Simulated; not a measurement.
# Li_Ba (0) in a 80-atom cell of BaLiF3 (Pm-3m), part 2 of 3

Aim: the structure, spin and electronic states of Li_Ba in BaLiF3 (Pm-3m) with charge 0. The model is a cell of 80 host atoms with 1 Ba taken out and 1 Li put in.

Plane-wave PAW DFT, PBEsol; relaxation and single points of a defect supercell.

So far. Step 2 (Relaxing the atoms, PBEsol): After 100 cycles the residual stands at 0.19, against 0.050 at cycle 51 and a least value of 0.0019. The cap of 100 cycles in the input ended the loop.

**3. Relaxing the atoms**

Level of this step: plane-wave PAW DFT, PBEsol; relaxation of all atoms of a defect supercell.

Random displacements of about 0.05 Å break the site symmetry at the start, so that the relaxation can reach a distorted minimum if there is one. Forces are taken at one point at (¼, ¼, ¼). The electron count is odd, so at least one spin is unpaired; this run locks the moment at 1 μB.

Run again with a Fermi–Dirac width of 0.01 eV in place of fixed occupations.

The input, q0_M1.relax_smeared/input.yaml:

```yaml
crystal:
  lattice:
    - [0.0, 7.91722089, 7.91722089]
    - [7.91722089, 0.0, 7.91722089]
    - [7.91722089, 7.91722089, 0.0]
  atoms:
    - { symbol: Ba, position: [0.0, 0.0, 0.0] }
    - { symbol: Ba, position: [0.25, 0.25, 0.25] }
    - { symbol: Li, position: [0.125, 0.125, 0.125] }
    - { symbol: Li, position: [0.375, 0.375, 0.375] }
    - { symbol: F, position: [0.0, 0.25, 0.25] }
    - { symbol: F, position: [0.25, 0.0, 0.0] }
    - { symbol: F, position: [0.0, 0.0, 0.25] }
    - { symbol: F, position: [0.25, 0.25, 0.0] }
    - { symbol: F, position: [0.0, 0.25, 0.0] }
    - { symbol: F, position: [0.25, 0.0, 0.25] }
    - { symbol: Ba, position: [0.0, 0.0, 0.5] }
    - { symbol: Ba, position: [0.25, 0.25, 0.75] }
    - { symbol: Li, position: [0.125, 0.125, 0.625] }
    - { symbol: Li, position: [0.375, 0.375, 0.875] }
    - { symbol: F, position: [0.0, 0.25, 0.75] }
    - { symbol: F, position: [0.25, 0.0, 0.5] }
    - { symbol: F, position: [0.0, 0.0, 0.75] }
    - { symbol: F, position: [0.25, 0.25, 0.5] }
    - { symbol: F, position: [0.0, 0.25, 0.5] }
    - { symbol: F, position: [0.25, 0.0, 0.75] }
    - { symbol: Ba, position: [0.0, 0.5, 0.0] }
    - { symbol: Ba, position: [0.25, 0.75, 0.25] }
    - { symbol: Li, position: [0.125, 0.625, 0.125] }
    - { symbol: Li, position: [0.375, 0.875, 0.375] }
    - { symbol: F, position: [0.0, 0.75, 0.25] }
    - { symbol: F, position: [0.25, 0.5, 0.0] }
    - { symbol: F, position: [0.0, 0.5, 0.25] }
    - { symbol: F, position: [0.25, 0.75, 0.0] }
    - { symbol: F, position: [0.0, 0.75, 0.0] }
    - { symbol: F, position: [0.25, 0.5, 0.25] }
    - { symbol: Ba, position: [0.0, 0.5, 0.5] }
    - { symbol: Ba, position: [0.25, 0.75, 0.75] }
    - { symbol: Li, position: [0.125, 0.625, 0.625] }
    - { symbol: Li, position: [0.375, 0.875, 0.875] }
    - { symbol: F, position: [0.0, 0.75, 0.75] }
    - { symbol: F, position: [0.25, 0.5, 0.5] }
    - { symbol: F, position: [0.0, 0.5, 0.75] }
    - { symbol: F, position: [0.25, 0.75, 0.5] }
    - { symbol: F, position: [0.0, 0.75, 0.5] }
    - { symbol: F, position: [0.25, 0.5, 0.75] }
    - { symbol: Ba, position: [0.5, 0.0, 0.0] }
    - { symbol: Ba, position: [0.75, 0.25, 0.25] }
    - { symbol: Li, position: [0.625, 0.125, 0.125] }
    - { symbol: Li, position: [0.875, 0.375, 0.375] }
    - { symbol: F, position: [0.5, 0.25, 0.25] }
    - { symbol: F, position: [0.75, 0.0, 0.0] }
    - { symbol: F, position: [0.5, 0.0, 0.25] }
    - { symbol: F, position: [0.75, 0.25, 0.0] }
    - { symbol: F, position: [0.5, 0.25, 0.0] }
    - { symbol: F, position: [0.75, 0.0, 0.25] }
    - { symbol: Ba, position: [0.5, 0.0, 0.5] }
    - { symbol: Ba, position: [0.75, 0.25, 0.75] }
    - { symbol: Li, position: [0.625, 0.125, 0.625] }
    - { symbol: Li, position: [0.875, 0.375, 0.875] }
    - { symbol: F, position: [0.5, 0.25, 0.75] }
    - { symbol: F, position: [0.75, 0.0, 0.5] }
    - { symbol: F, position: [0.5, 0.0, 0.75] }
    - { symbol: F, position: [0.75, 0.25, 0.5] }
    - { symbol: F, position: [0.5, 0.25, 0.5] }
    - { symbol: F, position: [0.75, 0.0, 0.75] }
    - { symbol: Ba, position: [0.5, 0.5, 0.0] }
    - { symbol: Ba, position: [0.75, 0.75, 0.25] }
    - { symbol: Li, position: [0.625, 0.625, 0.125] }
    - { symbol: Li, position: [0.875, 0.875, 0.375] }
    - { symbol: F, position: [0.5, 0.75, 0.25] }
    - { symbol: F, position: [0.75, 0.5, 0.0] }
    - { symbol: F, position: [0.5, 0.5, 0.25] }
    - { symbol: F, position: [0.75, 0.75, 0.0] }
    - { symbol: F, position: [0.5, 0.75, 0.0] }
    - { symbol: F, position: [0.75, 0.5, 0.25] }
    - { symbol: Li, position: [0.5, 0.5, 0.5] }
    - { symbol: Ba, position: [0.75, 0.75, 0.75] }
    - { symbol: Li, position: [0.625, 0.625, 0.625] }
    - { symbol: Li, position: [0.875, 0.875, 0.875] }
    - { symbol: F, position: [0.5, 0.75, 0.75] }
    - { symbol: F, position: [0.75, 0.5, 0.5] }
    - { symbol: F, position: [0.5, 0.5, 0.75] }
    - { symbol: F, position: [0.75, 0.75, 0.5] }
    - { symbol: F, position: [0.5, 0.75, 0.5] }
    - { symbol: F, position: [0.75, 0.5, 0.75] }
  host:
    repeats: [2, 2, 2]
    atoms:
      - { symbol: Ba, position: [0.0, 0.0, 0.0] }
      - { symbol: Ba, position: [0.5, 0.5, 0.5] }
      # ... 8 more atoms of the perfect host
basis:
  ecutwfc: 420
  xc_grid: 2
hamiltonian:
  xc: pbesol
kpoints:
  mp_grid: { grid: [1, 1, 1], shift: [0.25, 0.25, 0.25] }
magnetization:
  spin_polarized: true
  initial_magnetization: 1
  spin_locking: { lock_magnetization: hard }
scf:
  occupations: { method: fermi_dirac, width: 0.01 }
  max_iter: 100
output:
  forces: true
  charged_corrections:
    epsilon: 2.69
    static_epsilon: 15.66
    defect_position: [0.5, 0.5, 0.5]
relax:
  f_tol: 0.02
  max_steps: 80
  random_displacement: { amplitude: 0.05, seed: 9189 }
checkpoint:
  write: "../q0_M1.relax_smeared.run"
  compress: false
  write_wavefunctions: true
  write_every: 100000
```

Launch:

```console
$ dft run input.yaml --threads 4 --pin off --max-ram 7536MiB --backend cpu --events-out ev --progress --plain --runs-dir out
```

Numbers of over 12 decimals in the logs are rounded to 6 here.

Log:

```text
[...]
Crystal: 80 atoms, lattice volume = 992.541 Å³
Basis set: ecut = 420 eV, 19579 PW (Γ), exchange–correlation on 150×150×150 points (8 copies of the dense FFT grid, shifted against one another)
Bands: 349, of which v1, the nominal top of the filled ones, is band 269 counted from 1 (268 counted from 0)
Symmetry: 1 space group operations
k-points: 1
[...]
Starting moments: Σ|m| = 1 μB on 80 of 80 sites
[...]
SCF iter   1: F=—  HF=-129999.777686 eV  |F-HF|=—  |Δ(HF+E_count)|=         —  Δρ=6.95e-2 (↑6.69e-2 ↓6.95e-2)  dr2=1.79e2  dr2_m=2.54e-1  M=1.000 μB ∫|m|=1.056 μB  β_m=0.30  ethr=3.10e-3  ⟨swp⟩=7.0  Hψ=3268  notcnv=0  defer=134
[...]
SCF iter  36: F=-129950.698298 eV  HF=-129950.698299 eV  |F-HF|=3.03e-7  |Δ(HF+E_count)|=   1.85e-8  Δρ=4.96e-6 (↑8.39e-7 ↓4.96e-6)  dr2=3.55e-7  dr2_m=4.80e-8  M=1.000 μB ∫|m|=1.073 μB  ethr=1.31e-10  ⟨swp⟩=2.0  Hψ=1102  notcnv=0
SCF 1 converged in 36 iterations: F = -129950.698298 eV  dr2 = 3.55e-7
[...]
relax step   1: F+E_penalty+E_count = -129950.69829825 eV  Δ(F+E_penalty+E_count) = +0.000e0 eV  max|allowed force component| = 6.935e-1 eV/Å  Δτ_max = 0.0000 Å  (36 SCF iters, dr2 threshold 1.00e-5 eV, accepted)
[... the SCF cycles and remarks between the steps are left out from here to the last step ...]
relax step   2: F+E_penalty+E_count = -129951.05052905 eV  Δ(F+E_penalty+E_count) = -3.522e-1 eV  max|allowed force component| = 5.140e-1 eV/Å  Δτ_max = 0.1958 Å  (17 SCF iters, dr2 threshold 3.01e-5 eV, accepted)
relax step   3: F+E_penalty+E_count = -129951.24841342 eV  Δ(F+E_penalty+E_count) = -1.979e-1 eV  max|allowed force component| = 1.982e-1 eV/Å  Δτ_max = 0.1157 Å  (15 SCF iters, dr2 threshold 1.65e-5 eV, accepted)
relax step   4: F+E_penalty+E_count = -129951.36790387 eV  Δ(F+E_penalty+E_count) = -1.195e-1 eV  max|allowed force component| = 2.245e-1 eV/Å  Δτ_max = 0.1992 Å  (15 SCF iters, dr2 threshold 5.84e-6 eV, accepted)
relax step   5: F+E_penalty+E_count = -129951.49279458 eV  Δ(F+E_penalty+E_count) = -1.249e-1 eV  max|allowed force component| = 2.951e-1 eV/Å  Δτ_max = 0.1994 Å  (12 SCF iters, dr2 threshold 7.49e-6 eV, accepted)
relax step   6: F+E_penalty+E_count = -129951.61042944 eV  Δ(F+E_penalty+E_count) = -1.176e-1 eV  max|allowed force component| = 2.089e-1 eV/Å  Δτ_max = 0.1956 Å  (9 SCF iters, dr2 threshold 8.71e-5 eV, accepted)
relax step   7: F+E_penalty+E_count = -129951.69723356 eV  Δ(F+E_penalty+E_count) = -8.680e-2 eV  max|allowed force component| = 2.730e-1 eV/Å  Δτ_max = 0.1924 Å  (11 SCF iters, dr2 threshold 2.19e-5 eV, accepted)
relax step   8: F+E_penalty+E_count = -129951.78018571 eV  Δ(F+E_penalty+E_count) = -8.295e-2 eV  max|allowed force component| = 2.001e-1 eV/Å  Δτ_max = 0.2000 Å  (10 SCF iters, dr2 threshold 3.73e-5 eV, accepted)
relax step   9: F+E_penalty+E_count = -129951.80547687 eV  Δ(F+E_penalty+E_count) = -2.529e-2 eV  max|allowed force component| = 2.674e-2 eV/Å  Δτ_max = 0.1283 Å  (10 SCF iters, dr2 threshold 2.15e-5 eV, accepted)
relax step  10: F+E_penalty+E_count = -129951.80548210 eV  Δ(F+E_penalty+E_count) = -5.234e-6 eV  max|allowed force component| = 2.719e-2 eV/Å  Δτ_max = 0.0000 Å  (7 SCF iters, accepted)
SCF iter   1: F=—  HF=-129951.805143 eV  |F-HF|=—  |Δ(HF+E_count)|=         —  Δρ=4.65e-4 (↑2.85e-4 ↓4.65e-4)  dr2=3.51e-3  dr2_m=2.88e-4  M=1.000 μB ∫|m|=1.079 μB  β_m=0.30  ethr=4.14e-6  ⟨swp⟩=5.0  Hψ=1952  notcnv=0  defer=150
[...]
SCF iter  13: F=-129951.806039 eV  HF=-129951.806039 eV  |F-HF|=5.49e-8  |Δ(HF+E_count)|=   4.55e-9  Δρ=1.81e-6 (↑7.95e-7 ↓1.81e-6)  dr2=9.09e-8  dr2_m=5.65e-9  M=1.000 μB ∫|m|=1.079 μB  ethr=1.86e-11  ⟨swp⟩=2.5  Hψ=1879  notcnv=0
SCF 11 converged in 13 iterations: F = -129951.806039 eV  dr2 = 9.09e-8
relax step  11: F+E_penalty+E_count = -129951.80603901 eV  Δ(F+E_penalty+E_count) = -5.569e-4 eV  max|allowed force component| = 6.753e-3 eV/Å  Δτ_max = 0.0174 Å  (13 SCF iters, accepted)
NSCF: frozen V_eff on 1 k-points
the band table was solved once a step of the walk had ended and its energy, with any forces and stress, was formed, with the checks that follow a solve (2897 applications of the Hamiltonian). They found nothing against the state; [...]
SCF converged after 13 iterations
Stability checked in part: among states of this total moment the steps that led to this state did not find it unstable. No probe was made; neither looks for a lower state of another moment (fixed_total_moment; see scf.lower_state_search)
Magnetization: 1.0000 μB (269.0000 up, 268.0000 down)
Absolute magnetization: 1.0786 μB (∫|ρ↑−ρ↓|, with the PAW one-centre terms)
[...]
Per-site moments (μB) at R_I (Å): [(0.000990733, 1.144759), (0.00111133, 1.142982), (-5.129386896110037e-5, 0.811743), [... 77 left out ...]
Free energy (F): -129951.806039 eV
[...]
Internal energy: -129951.792011 eV  (E = F + TS)
E sigma→0 (E₀):  -129951.799025 eV
Entropy (-TS):   -0.014028 eV (-0.175 meV/atom)
Fermi energy:    4.610324 (↑ 8.083167, ↓ 4.610027) eV
[...]
--- Forces (eV/Å), atoms counted from 1 ---
  atom   1  Ba    -0.00124613     0.00005791     0.00081555
  atom   2  Ba     0.00027834    -0.00007007    -0.00033786
  [... 35 atoms left out ...]
  atom  38  F     -0.00143348     0.00337323    -0.00547469
  [... 1 atom left out ...]
  atom  40  F     -0.00285941    -0.00531865     0.00416692
  [... 14 atoms left out ...]
  atom  55  F      0.00210929    -0.00187771    -0.00078571
  [... 2 atoms left out ...]
  atom  58  F     -0.00113221     0.00155285    -0.00047611
  [... 6 atoms left out ...]
  atom  65  F      0.00162360     0.00120023    -0.00341214
  [... 4 atoms left out ...]
  atom  70  F     -0.00156628    -0.00040437     0.00187825
  atom  71  Li    -0.00444758     0.00470801     0.00493303
  [... 4 atoms left out ...]
  atom  76  F      0.00098067     0.00260589     0.00261714
  atom  77  F     -0.00176729    -0.00465272    -0.00158017
  [... 1 atom left out ...]
  atom  79  F     -0.00072527    -0.00189689    -0.00379765
  [... 1 atom left out ...]
  max |Σ_I F_I| component: 9.50e-5 eV/Å
--- Band table (eV) ---
[...]
--- Relaxed structure (11 steps of the walk, 11 accepted, 0 SCFs on fresh bases) ---
  F+E_penalty+E_count = -129951.80603901 eV   max|allowed force component| = 6.753e-3 eV/Å
  atoms:
    - { symbol: Ba, position: [-0.003655, 0.001315, 0.001032] }
    - { symbol: Ba, position: [0.250572, 0.249806, 0.249493] }
    [... 35 atoms left out ...]
    - { symbol: F, position: [0.258490, 0.740539, 0.500032] }
    [... 1 atom left out ...]
    - { symbol: F, position: [0.258296, 0.500449, 0.740422] }
    [... 14 atoms left out ...]
    - { symbol: F, position: [0.501064, 0.240893, 0.757206] }
    [... 2 atoms left out ...]
    - { symbol: F, position: [0.763908, 0.237779, 0.498992] }
    [... 6 atoms left out ...]
    - { symbol: F, position: [0.501116, 0.757841, 0.240251] }
    [... 4 atoms left out ...]
    - { symbol: F, position: [0.763873, 0.499410, 0.237485] }
    - { symbol: Li, position: [0.377689, 0.540645, 0.540573] }
    [... 4 atoms left out ...]
    - { symbol: F, position: [0.763926, 0.499215, 0.498979] }
    - { symbol: F, position: [0.501122, 0.500214, 0.757226] }
    [... 1 atom left out ...]
    - { symbol: F, position: [0.501193, 0.757403, 0.499848] }
    [... 1 atom left out ...]
```

Run time: 9.8 min. Hardware: 4 threads of Arm Neoverse V1, shared host; peak memory 3.8 GiB.

Relaxation path:

```csv
step,energy less that of the first step (eV),largest force component (eV/Å)
1,0.0000,0.6935
2,-0.3522,0.5140
3,-0.5501,0.1982
4,-0.6696,0.2245
5,-0.7945,0.2951
6,-0.9121,0.2089
7,-0.9989,0.2730
8,-1.0819,0.2001
9,-1.1072,0.0267
10,-1.1072,0.0272
11,-1.1077,0.0068
```

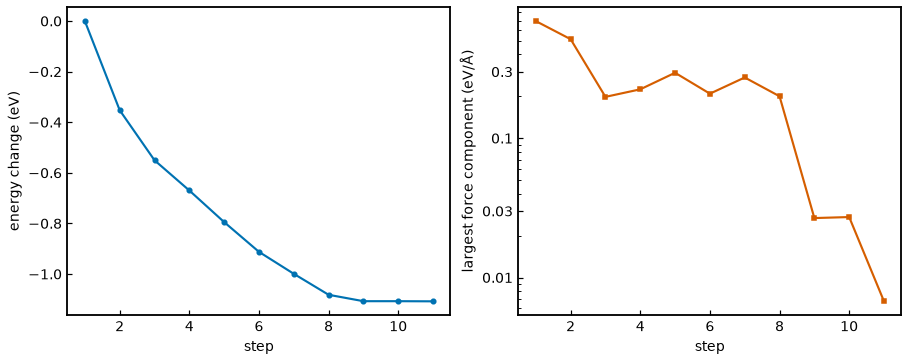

Energy and largest force along the relaxation.

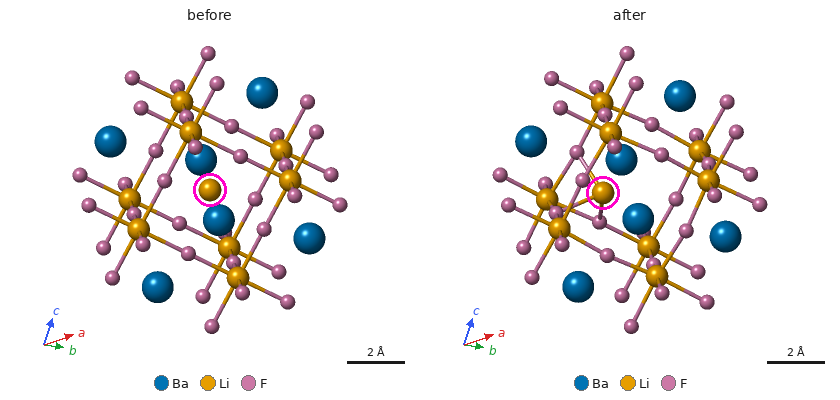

Before and after: the atoms that start within 5 Å of the centre. Li71, which moves most, is ringed if it is among them.

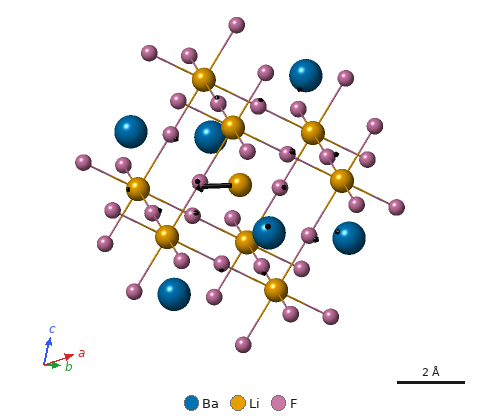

Displacements in the relaxation from the typed sites near the centre, exaggerated, the mean shift taken out; the longest in the cell stands for 1.12 Å.

The atoms that moved most (Å, from the sites as typed, ahead of the random displacement, the mean shift of all atoms taken out):

```csv
atom,dx,dy,dz,length
Li71,0.645,-0.645,-0.647,1.118
F76,-0.013,0.105,0.104,0.148
F58,-0.103,0.105,0.013,0.147
F70,-0.102,0.013,0.105,0.147
Ba42,0.119,0.013,0.013,0.120
Ba52,-0.012,-0.118,0.010,0.119
Ba62,-0.012,0.009,-0.118,0.119
F38,-0.073,0.070,-0.008,0.101
```

The largest force component ends at 0.0068 eV/Å, within the tolerance of 0.02 eV/Å. The energy fell by 1.11 eV, counted from the randomly displaced start.

Neighbours of Li71 at the end:

```csv
atom,distance (Å)
F38,1.897
F40,1.897
F36,1.898
Li33,2.396
F77,3.103
F79,3.103
F55,3.103
F67,3.104
F59,3.104
F65,3.109
```

(Part 2 of 3 ends here.)

[Logs are printed without paths, hosts, clocks, repeated set-up lines and the standing remarks that a program may print on its own settings, such as how far it seeks lower states.]

[Hosts, paths, dates, database ids (printed as entryN), source tags and the programs' standing remarks are cut or masked in the printed files.]

[A defect's name tells the site on which it was built; relaxed atoms can leave that site.]

[For some hosts the program warned that the k-mesh of the response run may be too coarse for force constants and the static dielectric constant; such warnings are not shown here.]
